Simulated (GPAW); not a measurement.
**A GW run on SiC (P6_3mc) in GPAW, with inputs changed**

What do changed inputs do to GW on SiC (P6_3mc)?

Calculated with GPAW 26.7.0; PBE and many-body steps on it, plane waves.

### 1. The starting structure

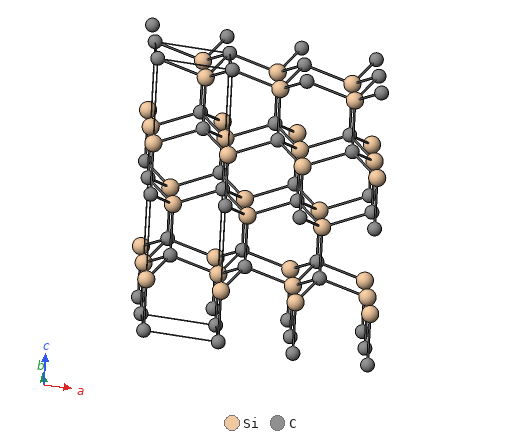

Start, viewed slightly off an axis; silicon light orange, carbon grey. 3×2×1 cells are drawn. Bonds to atoms that aren't drawn are left out. Some periodic images of atoms are drawn too.

Coordinates:

```cif
data_structure
_symmetry_space_group_name_H-M 'P 1'
_symmetry_Int_Tables_number 1
_cell_length_a 3.0757
_cell_length_b 3.0757
_cell_length_c 10.0706
_cell_angle_alpha 90.000
_cell_angle_beta 90.000
_cell_angle_gamma 120.000
_cell_volume 82.50
loop_
_atom_site_label
_atom_site_type_symbol
_atom_site_fract_x
_atom_site_fract_y
_atom_site_fract_z
_atom_site_occupancy
Si1 Si 0.66667 0.33333 0.93784 1
Si2 Si 0.33333 0.66667 0.43784 1
Si3 Si 0.00000 0.00000 0.68789 1
Si4 Si 0.00000 0.00000 0.18789 1
C5 C 0.66667 0.33333 0.74980 1
C6 C 0.33333 0.66667 0.24980 1
C7 C 0.00000 0.00000 0.50046 1
C8 C 0.00000 0.00000 0.00046 1
```

The cell and positions are those that the Materials Project relaxed with its own functionals (PBE, PBE+U or r2SCAN), kept fixed.

### 2. Base

This step: GPAW 26.7.0; G0W0 on PBE, plane waves, PAW.

G0W0 replaces the xc potential by the self-energy, built once from these orbitals. Only a window of levels is corrected, while the sums run over the empty bands that the input names.

Contents of run.py:

```python
import json
import numpy as np
from gpaw.mpi import world
from gpaw.response.g0w0 import G0W0

gw = G0W0('full.gpw',
    filename='gw',
    kpts=[0, 2],
    bands=(14, 18),
    ecut=39,
    nbands=45,
    integrate_gamma='WS',
    ppa=True)
gw.calculate()
res = {mode: {k: v for k, v in r.items() if k != 'sigma_eskwn'}
       for mode, r in gw.all_results.items()}

if world.rank == 0:
    with open('result.json', 'w') as f:
        json.dump(res, f, default=lambda x: x.tolist())
```

Launch:

```console
> mpirun -n 4 gpaw python run.py
```

Numbers of over 12 decimals in the logs are rounded to 6 here.

The program printed:

```text
Using integrator: PointIntegrator
FrequencyGridDescriptor(from 0.000+0.000j to 0.000+27.211j eV, 2 points)
Nonperiodic BCs:  [False False False]
Using integrator: PointIntegrator
FrequencyGridDescriptor(from 0.000+0.000j to 0.000+27.211j eV, 2 points)
Nonperiodic BCs:  [False False False]
  ___  _ _ _
 |   || | | |
 | | || | | |
 |__ ||_____|
 |___|

BZ k-points: Symmetries present (total): 6

  [... matrices ...]
18 k-points: 3 x 3 x 2 Monkhorst-Pack grid + [0.000000,0.000000,1/4]
6 k-points in the irreducible part of the Brillouin zone
       k-points in crystal coordinates                weights
   0:     0.00000000    0.00000000    0.00000000          1/18
   1:     0.00000000    0.00000000    0.50000000          1/18
   2:     0.33333333    0.00000000    0.00000000          6/18
   3:     0.33333333    0.00000000    0.50000000          6/18
   4:     0.33333333    0.33333333    0.00000000          2/18
   5:     0.33333333    0.33333333    0.50000000          2/18

Distributing spins, k-points and bands (1 x 2 x 4) over 4 processes
Number of blocks: 1

Quasi particle states:
k-points (IBZ indices): [0, 2]
Band range: (14, 18)
  [... matrices ...]
Computational parameters:
Plane wave cut-off: 39 eV
Number of bands: 45
Coulomb cutoff: None
Broadening: 0.1 eV

fxc modes: GW
Kernel: RPA
Using Godby-Needs plasmon-pole approximation:
  Fitting energy: i*E0, E0 = 1.000 Hartree
Summing all q:

Calculating screened Coulomb potential
No Coulomb truncation
FrequencyGridDescriptor(from 0.000+0.000j to 0.000+27.211j eV, 2 points)
Removing empty qpoint cache files...

Calculating chi0 body with:
    Ground state adapter containing:
    Number of spins: 1
    Number of kpoints: 18
    Number of irreducible kpoints: 6
    Number of completely occupied states: 16
    Number of partially occupied states: 16
    Occupied states memory: 4.74609375 M / cpu

    Linear response parametrization:
    q_c: [0.0, 0.0, 0.0]
    Number of frequency points: 2
    Planewave cutoff: 39.0
    Number of bands: 45
    Number of planewaves: 53
    Broadening (eta): 1e-06
    comm.size: 4
    kncomm.size: 4
    blockcomm.size: 1

    Memory estimate of potentially large arrays:
        chi0_wGG: 0.085724 M / cpu
Integrating chi0 body.

Symmetries of q_c:
    Direct symmetries (Uq -> q): 6
    Indirect symmetries (TUq -> q): 6
In total 12 allowed symmetries.

  [... matrices ...]
6 groups of equivalent kpoints. 66.666667% reduction.

Integral kind: response function
Integrating chi0 head and wings.

Symmetries of q_c:
    Direct symmetries (Uq -> q): 6
    Indirect symmetries (TUq -> q): 6
In total 12 allowed symmetries.

  [... matrices ...]
6 groups of equivalent kpoints. 66.666667% reduction.

Integral kind: response function wings

Calculating chi0 body with:
    Ground state adapter containing:
    Number of spins: 1
    Number of kpoints: 18
    Number of irreducible kpoints: 6
    Number of completely occupied states: 16
    Number of partially occupied states: 16
    Occupied states memory: 4.74609375 M / cpu

[... the further q-points ...]

Results:
f:      Occupation numbers
eps:     KS-eigenvalues [eV]
vxc:     KS vxc [eV]
exx:     Exact exchange [eV]
sigma:   Self-energies [eV]
dsigma:  Self-energy derivatives
Z:       Renormalization factors
qp:      QP-energies [eV]

k-point 0 (0): (0.000, 0.000, 0.000)                GW
band       f     eps     vxc     exx   sigma  dsigma       Z      qp
                                                                   GW
  14   1.000   8.354 -15.781 -18.689   3.619  -0.229   0.814   8.932
  15   1.000   8.354 -15.780 -18.689   3.619  -0.229   0.814   8.932
  16   0.000  13.470 -14.475  -8.809  -3.709  -0.212   0.825  15.086
  17   0.000  14.053 -14.449  -8.646  -3.770  -0.213   0.824  15.729

k-point 1 (2): (0.333, 0.000, 0.000)                GW
band       f     eps     vxc     exx   sigma  dsigma       Z      qp
                                                                   GW
  14   1.000   6.982 -15.170 -18.000   3.357  -0.234   0.810   7.409
  15   1.000   7.509 -15.696 -18.854   3.705  -0.235   0.810   7.952
  16   0.000  11.357 -12.144  -7.271  -3.316  -0.200   0.833  12.654
  17   0.000  11.594 -11.857  -7.022  -3.280  -0.201   0.832  12.889
```

The job ended after 9.4 s (4 MPI ranks of Arm Neoverse V1, shared host; peak memory 1.1 GiB; 37 s of CPU time).

This step gave:

| Item | Value |
| --- | --- |
| G0W0 gap on the points computed | 3.723 eV |
| least direct G0W0 gap on the computed points | 4.702 eV |
| Z at the valence top | 0.8135 |
| Z at the conduction bottom | 0.8333 |
| starting gap on the mesh | 3.003 eV |
| k of the valence top | 0, 0, 0 |
| k of the conduction bottom | 0.3333, 0, 0 |

The gap on the mesh goes from 3.00 eV to 3.72 eV, a correction of +0.72 eV.

### 3. Fewer bands

run.py: that of step 2 with these lines changed.

```diff
@@ -9,4 +9,4 @@
     bands=(14, 18),
-    ecut=39,
-    nbands=45,
+    ecut=52,
+    nbands=36,
     integrate_gamma='WS',
```

Launch:

```console
> mpirun -n 4 gpaw python run.py
```

The program printed:

```text
Using integrator: PointIntegrator
FrequencyGridDescriptor(from 0.000+0.000j to 0.000+27.211j eV, 2 points)
Nonperiodic BCs:  [False False False]
Using integrator: PointIntegrator
FrequencyGridDescriptor(from 0.000+0.000j to 0.000+27.211j eV, 2 points)
Nonperiodic BCs:  [False False False]
  ___  _ _ _
 |   || | | |
 | | || | | |
 |__ ||_____|
 |___|

BZ k-points: Symmetries present (total): 6

  [... matrices ...]
18 k-points: 3 x 3 x 2 Monkhorst-Pack grid + [0.000000,0.000000,1/4]
6 k-points in the irreducible part of the Brillouin zone
       k-points in crystal coordinates                weights
   0:     0.00000000    0.00000000    0.00000000          1/18
   1:     0.00000000    0.00000000    0.50000000          1/18
   2:     0.33333333    0.00000000    0.00000000          6/18
   3:     0.33333333    0.00000000    0.50000000          6/18
   4:     0.33333333    0.33333333    0.00000000          2/18
   5:     0.33333333    0.33333333    0.50000000          2/18

Distributing spins, k-points and bands (1 x 2 x 4) over 4 processes
Number of blocks: 1

Quasi particle states:
k-points (IBZ indices): [0, 2]
Band range: (14, 18)
  [... matrices ...]
Computational parameters:
Plane wave cut-off: 52 eV
Number of bands: 36
Coulomb cutoff: None
Broadening: 0.1 eV

fxc modes: GW
Kernel: RPA
Using Godby-Needs plasmon-pole approximation:
  Fitting energy: i*E0, E0 = 1.000 Hartree
Summing all q:

Calculating screened Coulomb potential
No Coulomb truncation
FrequencyGridDescriptor(from 0.000+0.000j to 0.000+27.211j eV, 2 points)
Removing empty qpoint cache files...

Calculating chi0 body with:
    Ground state adapter containing:
    Number of spins: 1
    Number of kpoints: 18
    Number of irreducible kpoints: 6
    Number of completely occupied states: 16
[...]
q_c: [0.0, 0.0, 0.0]
    Number of frequency points: 2
    Planewave cutoff: 52.0
    Number of bands: 36
    Number of planewaves: 65
    Broadening (eta): 1e-06
    comm.size: 4
    kncomm.size: 4
    blockcomm.size: 1

    Memory estimate of potentially large arrays:
        chi0_wGG: 0.128937 M / cpu
Integrating chi0 body.

Symmetries of q_c:
    Direct symmetries (Uq -> q): 6
    Indirect symmetries (TUq -> q): 6
In total 12 allowed symmetries.

  [... matrices ...]
6 groups of equivalent kpoints. 66.666667% reduction.

Integral kind: response function
Integrating chi0 head and wings.

Symmetries of q_c:
    Direct symmetries (Uq -> q): 6
    Indirect symmetries (TUq -> q): 6
In total 12 allowed symmetries.

  [... matrices ...]
6 groups of equivalent kpoints. 66.666667% reduction.

Integral kind: response function wings

Calculating chi0 body with:
    Ground state adapter containing:
    Number of spins: 1
    Number of kpoints: 18
    Number of irreducible kpoints: 6
    Number of completely occupied states: 16
    Number of partially occupied states: 16
    Occupied states memory: 4.74609375 M / cpu

[... the further q-points ...]

Results:
f:      Occupation numbers
eps:     KS-eigenvalues [eV]
vxc:     KS vxc [eV]
exx:     Exact exchange [eV]
sigma:   Self-energies [eV]
dsigma:  Self-energy derivatives
Z:       Renormalization factors
qp:      QP-energies [eV]

k-point 0 (0): (0.000, 0.000, 0.000)                GW
band       f     eps     vxc     exx   sigma  dsigma       Z      qp
                                                                   GW
  14   1.000   8.354 -15.781 -18.689   3.736  -0.234   0.810   9.024
  15   1.000   8.354 -15.780 -18.689   3.736  -0.234   0.810   9.024
  16   0.000  13.470 -14.475  -8.809  -3.328  -0.209   0.827  15.405
[...]
k-point 1 (2): (0.333, 0.000, 0.000)                GW
band       f     eps     vxc     exx   sigma  dsigma       Z      qp
                                                                   GW
[...]
16   0.000  11.357 -12.144  -7.271  -2.990  -0.196   0.836  12.932
  17   0.000  11.594 -11.857  -7.022  -2.951  -0.198   0.835  13.167
```

The job ended after 8.3 s (4 MPI ranks; peak memory 1.2 GiB).

Numbers from this step:

```yaml
g0w0_gap_on_the_points_computed: 3.907 eV
least_direct_g0w0_gap_on_the_computed_points: 4.889 eV
z_at_the_valence_top: 0.8103
z_at_the_conduction_bottom: 0.8358
starting_gap_on_the_mesh: 3.003 eV
k_of_the_valence_top: 0, 0, 0
k_of_the_conduction_bottom: 0.3333, 0, 0
```

### 4. No empty band in the sums

run.py: that of step 3 with these lines changed.

```diff
@@ -10,3 +10,3 @@
     ecut=52,
-    nbands=36,
+    nbands=16,
     integrate_gamma='WS',
```

Launch:

```console
> mpirun -n 4 gpaw python run.py
```

The program printed:

```text
Using integrator: PointIntegrator
FrequencyGridDescriptor(from 0.000+0.000j to 0.000+27.211j eV, 2 points)
Nonperiodic BCs:  [False False False]
Using integrator: PointIntegrator
FrequencyGridDescriptor(from 0.000+0.000j to 0.000+27.211j eV, 2 points)
Nonperiodic BCs:  [False False False]
  ___  _ _ _
 |   || | | |
 | | || | | |
 |__ ||_____|
 |___|

BZ k-points: Symmetries present (total): 6

  [... matrices ...]
18 k-points: 3 x 3 x 2 Monkhorst-Pack grid + [0.000000,0.000000,1/4]
6 k-points in the irreducible part of the Brillouin zone
       k-points in crystal coordinates                weights
   0:     0.00000000    0.00000000    0.00000000          1/18
   1:     0.00000000    0.00000000    0.50000000          1/18
   2:     0.33333333    0.00000000    0.00000000          6/18
   3:     0.33333333    0.00000000    0.50000000          6/18
   4:     0.33333333    0.33333333    0.00000000          2/18
   5:     0.33333333    0.33333333    0.50000000          2/18

Distributing spins, k-points and bands (1 x 2 x 4) over 4 processes
Number of blocks: 1

Quasi particle states:
k-points (IBZ indices): [0, 2]
Band range: (14, 18)
  [... matrices ...]
Computational parameters:
Plane wave cut-off: 52 eV
Number of bands: 16
Coulomb cutoff: None
Broadening: 0.1 eV

fxc modes: GW
Kernel: RPA
Using Godby-Needs plasmon-pole approximation:
  Fitting energy: i*E0, E0 = 1.000 Hartree
Summing all q:

Calculating screened Coulomb potential
No Coulomb truncation
FrequencyGridDescriptor(from 0.000+0.000j to 0.000+27.211j eV, 2 points)
Removing empty qpoint cache files...

Calculating chi0 body with:
    Ground state adapter containing:
    Number of spins: 1
    Number of kpoints: 18
    Number of irreducible kpoints: 6
    Number of completely occupied states: 16
[...]
q_c: [0.0, 0.0, 0.0]
    Number of frequency points: 2
    Planewave cutoff: 52.0
    Number of bands: 16
    Number of planewaves: 65
    Broadening (eta): 1e-06
    comm.size: 4
    kncomm.size: 4
    blockcomm.size: 1

    Memory estimate of potentially large arrays:
        chi0_wGG: 0.128937 M / cpu
Integrating chi0 body.

Symmetries of q_c:
    Direct symmetries (Uq -> q): 6
    Indirect symmetries (TUq -> q): 6
In total 12 allowed symmetries.

  [... matrices ...]
6 groups of equivalent kpoints. 66.666667% reduction.

Integral kind: response function
Integrating chi0 head and wings.

Symmetries of q_c:
    Direct symmetries (Uq -> q): 6
    Indirect symmetries (TUq -> q): 6
In total 12 allowed symmetries.

  [... matrices ...]
6 groups of equivalent kpoints. 66.666667% reduction.

Integral kind: response function wings

Calculating chi0 body with:
    Ground state adapter containing:
    Number of spins: 1
    Number of kpoints: 18
    Number of irreducible kpoints: 6
    Number of completely occupied states: 16
    Number of partially occupied states: 16
    Occupied states memory: 4.74609375 M / cpu

[... the further q-points ...]

Results:
f:      Occupation numbers
eps:     KS-eigenvalues [eV]
vxc:     KS vxc [eV]
exx:     Exact exchange [eV]
sigma:   Self-energies [eV]
dsigma:  Self-energy derivatives
Z:       Renormalization factors
qp:      QP-energies [eV]

k-point 0 (0): (0.000, 0.000, 0.000)                GW
band       f     eps     vxc     exx   sigma  dsigma       Z      qp
                                                                   GW
  14   1.000   8.354 -15.781 -18.689     nan     nan     nan     nan
  15   1.000   8.354 -15.780 -18.689     nan     nan     nan     nan
  16   0.000  13.470 -14.475  -8.809     nan     nan     nan     nan
[...]
k-point 1 (2): (0.333, 0.000, 0.000)                GW
band       f     eps     vxc     exx   sigma  dsigma       Z      qp
                                                                   GW
[...]
16   0.000  11.357 -12.144  -7.271     nan     nan     nan     nan
  17   0.000  11.594 -11.857  -7.022     nan     nan     nan     nan
```

Elapsed: 6 s, on 4 MPI ranks; peak memory 1 GiB; 24 s of CPU time.

The run ended normally, though the input holds a fault or crude settings.

The fault put into this input: no empty band in the sums.

### 5. The runs together

Times are wall times on 4 MPI ranks of Arm Neoverse V1, shared host, good to a factor of about two.

```csv
run,mesh,bands,screening cutoff (eV),DFT gap (eV),gap on the mesh (eV),direct (eV),time
base,3×3×2,45,39,3.003,3.723,4.702,9.4 s
fewer bands,3×3×2,36,52,3.003,3.907,4.889,8.3 s
```

### 6. Summary of results

| Property | Result |
| --- | --- |
| base | 3.723 eV |
| fewer bands | 3.907 eV |
| known limits | not at the basis limit; coarse k mesh |

What this shows: Fewer bands: +0.185 eV against base (keys changed: ecut_chi and nbands; the shift is their joint effect). Bands and cutoff are finite, so the gap is not at the basis limit. The miss can reach some tenths of an eV and take either sign; the mesh is an error of its own. These stock PAW sets were not made for GW. In the G0W0 runs levels were corrected at 2 k points alone, so a gap called «on the mesh» is the least over those, and an edge elsewhere would be missed. A denser mesh or path gives a starting gap of 2.22 eV: the GW mesh misses a band edge, so its gaps are not the fundamental one. The 3×3×2 mesh is coarse for this cell, which bears on the long-range parts of exchange and screening.

[Paths, hosts, dates, memory and timing lines, banners, echoed tables and standing remarks are left out of the program output.]

[Logs are printed without paths, hosts, clocks, repeated set-up lines and the standing remarks that a program may print on its own settings, such as how far it seeks lower states.]

[Runs of the session that timed out or met a known fault of the program may be left out.]

[Hosts, paths, dates, database ids (printed as entryN), source tags and the programs' standing remarks are cut or masked in the printed files.]
